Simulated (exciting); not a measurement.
# The N K edge of Be₃N₂, electron and core hole interacting

Be₃N₂ (space group P6₃/mmc, No. 194); a = 2.842 Å and c = 9.747 Å. The absorbing N atom has five Be at 1.64 to 1.67 Å as nearest neighbours. The N K edge comes from the Bethe–Salpeter equation on LDA bands in exciting, an all-electron program, with 25 empty bands on 6 × 6 × 1 k-points and a Lorentzian half width of 0.45 eV. The legend names which part of the interaction between the excited electron and the core hole is kept.

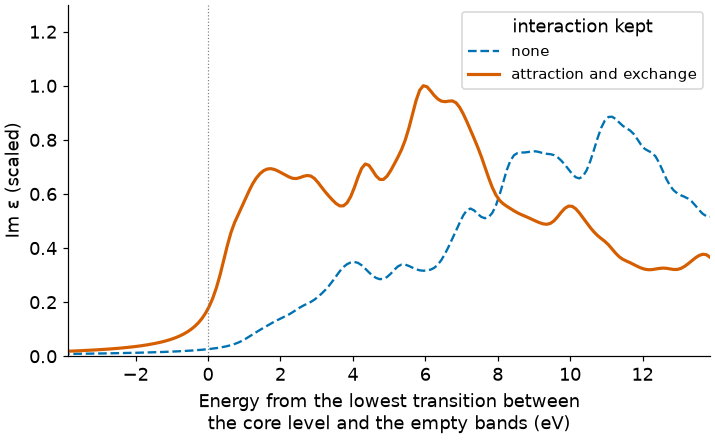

In the range drawn the curve without any interaction is highest at 11.1 eV, the one with the full interaction at 6.0 and 6.7 eV. Of the absorption drawn, the part below 3 eV rises from 6 to 23 %: the attraction between the electron and the hole moves weight down. The first bright line lies 0.6 eV above the plot's zero but 0.6 eV below the lowest transition that this mesh of k-points holds: the core hole attracts the electron, but whether it binds it this run doesn't tell. On 36 k-points such energies aren't converged. Small wiggles at higher energy come partly from the coarse mesh. Absolute edge energies aren't given, since Kohn–Sham levels miss them by far. The crystal has two inequivalent N sites; this is one of them. The run says nothing on whether this crystal structure is the stable one.

Unless a measurement is named, the values are calculated.

Run times and hardware (exciting, LDA, LAPW, Be3N2, 10 atoms), on shared hosts:

| run | k-mesh | empty bands | hardware | wall time |
| --- | --- | --- | --- | --- |
| SCF | 6×6×2 | – | 4 MPI ranks of Arm Neoverse V1 | 72 s |
| core-level BSE, from stored matrix elements | 6×6×1 | 25 | 4 MPI ranks of Arm Neoverse V1 | 5.1 min |
| independent-particle core spectrum, from stored matrix elements | 6×6×1 | 25 | 4 threads of Arm Neoverse V1 | 1.5 s |

Each time is that of one step. Some steps read the files of earlier runs, which need not all be listed here.
